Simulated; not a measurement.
The input:

```
crystal:
  lattice:
    - [4.4954597019, 0.0, 0.0]
    - [0.0, 5.140729511, 0.0]
    - [0.0, 0.0, 8.8318799826]
  atoms:
    - { symbol: Te, position: [0.1160954179, 0.9550873809, 0.6038149615] }
    - { symbol: Te, position: [0.6160954179, 0.5449126191, 0.3961850385] }
    - { symbol: Te, position: [0.8839045821, 0.4550873809, 0.8961850385] }
    - { symbol: Te, position: [0.3839045821, 0.0449126191, 0.1038149615] }
    - { symbol: O, position: [0.1605476048, 0.7566198851, 0.7807176072] }
    - { symbol: O, position: [0.6605476048, 0.7433801149, 0.2192823928] }
    - { symbol: O, position: [0.8394523952, 0.2566198851, 0.7192823928] }
    - { symbol: O, position: [0.3394523952, 0.2433801149, 0.2807176072] }
    - { symbol: O, position: [0.7195369069, 0.857713912, 0.540500937] }
    - { symbol: O, position: [0.2195369069, 0.642286088, 0.459499063] }
    - { symbol: O, position: [0.2804630931, 0.357713912, 0.959499063] }
    - { symbol: O, position: [0.7804630931, 0.142286088, 0.040500937] }
basis:
  ecutwfc: 420
kpoints:
  mp_grid: { grid: [6, 6, 4] }
  band_path:
    path:
      - [[0.0, 0.0, 0.0], [0.5, 0.0, 0.0], [0.5, 0.5, 0.0], [0.0, 0.5, 0.0], [0.0, 0.0, 0.0], [0.0, 0.0, 0.5], [0.5, 0.0, 0.5], [0.5, 0.5, 0.5], [0.0, 0.5, 0.5], [0.0, 0.0, 0.5]]
      - [[0.5, 0.0, 0.0], [0.5, 0.0, 0.5]]
      - [[0.0, 0.5, 0.0], [0.0, 0.5, 0.5]]
      - [[0.5, 0.5, 0.0], [0.5, 0.5, 0.5]]
    npoints: 10
hamiltonian:
  xc: pbe
scf:
  occupations: { method: gaussian, width: 0.02 }
  n_extra_bands: 30
output:
  forces: true
  stress: true
  eigenvalues: true
  populations: true
  dos: { projected: true, de: 0.02, nscf_kmesh: { grid: [9, 9, 6] } }
  bader: false
  write_density: true
  write_potential: true
  elf: true
  volumetric_format: npy
```

Command:
```bash
dft run input.yaml --threads 1 --pin off --max-ram 2560MiB --backend cpu --events-out ev --progress --plain --runs-dir out
```

What does the calculation give for the electronic structure? The path is Γ–X–S–Y–Γ–Z–U–R–T–Z|X–U|Y–T|S–R.

A wide-gap semiconductor or insulator. The gap along this path is 3.10 eV and indirect, from the valence-band top at Γ to the conduction-band bottom between X and S; the smallest direct gap is 3.28 eV, between Γ and Z. Points of the k mesh off the path narrow it to 2.96 eV. The top valence level at Γ is a single band, not degenerate (spin aside). The top valence band spans 0.7 eV and the lowest conduction band 0.7 eV. The direct gaps are 3.55 eV at Γ, 4.06 eV at Y and 4.39 eV at T.

Spin-orbit coupling is left out, which matters for Te.

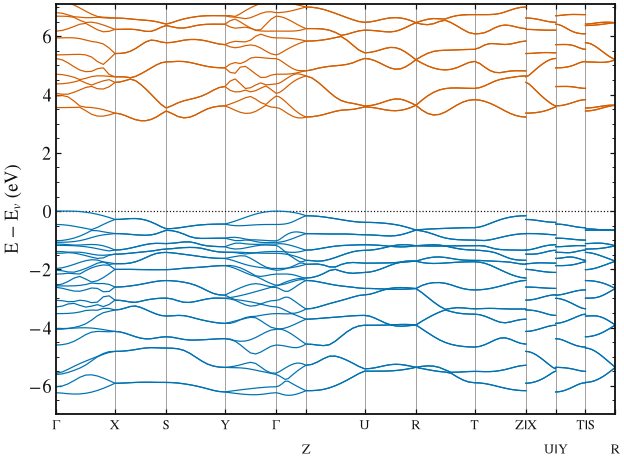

Band structure. Energies are counted from the top of the valence band.

The PBE single point behind this (12 atoms in its input) needed 3.3 min of wall time on one thread of Intel Xeon 6975P-C (Granite Rapids), with a peak memory of 1.4 GiB. The host was shared with other jobs. The program was a development build.
